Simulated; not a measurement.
# Direct or indirect: HfS2 sheet (P-3m1)

```
CELL_PARAMETERS angstrom
3.65255 0.00000 0.00000
-1.82627 3.16320 0.00000
0.00000 0.00000 17.89000
ATOMIC_POSITIONS crystal
Hf 0.00000 0.00000 0.50000
S 0.33333 0.66667 0.41922
S 0.66667 0.33333 0.58078
```

Method: PBE, independent particles, without spin-orbit coupling, line width 0.1 eV (Gaussian). The band structure gives a fundamental gap of 1.31 eV. The spectrum of vertical transitions near the edge:

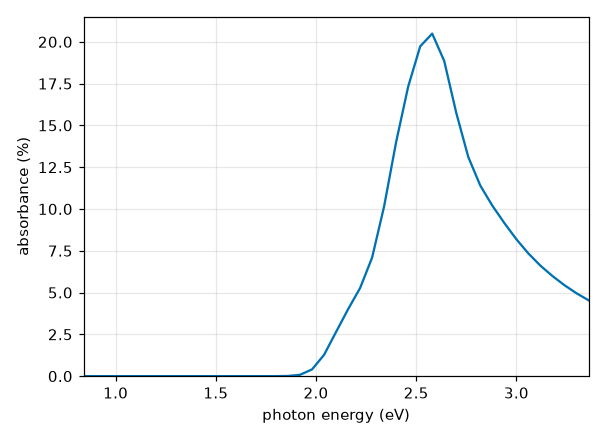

(1) Is the gap direct or indirect, and about where do vertical transitions set in?

Answers

(1) Indirect, by the band path, whose least direct gap is 2.07 eV. The curves fit this: they stay near zero above 1.31 eV and rise only from about 2.1 eV, though a forbidden direct transition would look alike. Lines are broadened by 0.1 eV, which spreads the edge, and phonons, which would give weak absorption from the fundamental gap up, are left out.

Cells made by substitution are models, which may or may not match a known phase.

Run times and hardware (PBE, HfS2, 3 atoms, cutoff 420 eV), all on 4 threads of Intel Xeon Platinum 8488C (Sapphire Rapids), shared host:

| run | k-mesh | dense mesh | wall time |
| --- | --- | --- | --- |
| cell relaxation | 9×9×1 | – | 13 s |
| SCF and bands | 8×8×1 | – | 4.6 s |
| SCF and optical response | 8×8×1 | 15×15×1 | 26 s |

[Logs are printed without paths, hosts, clocks, repeated set-up lines and the standing remarks that a program may print on its own settings, such as how far it seeks lower states.]
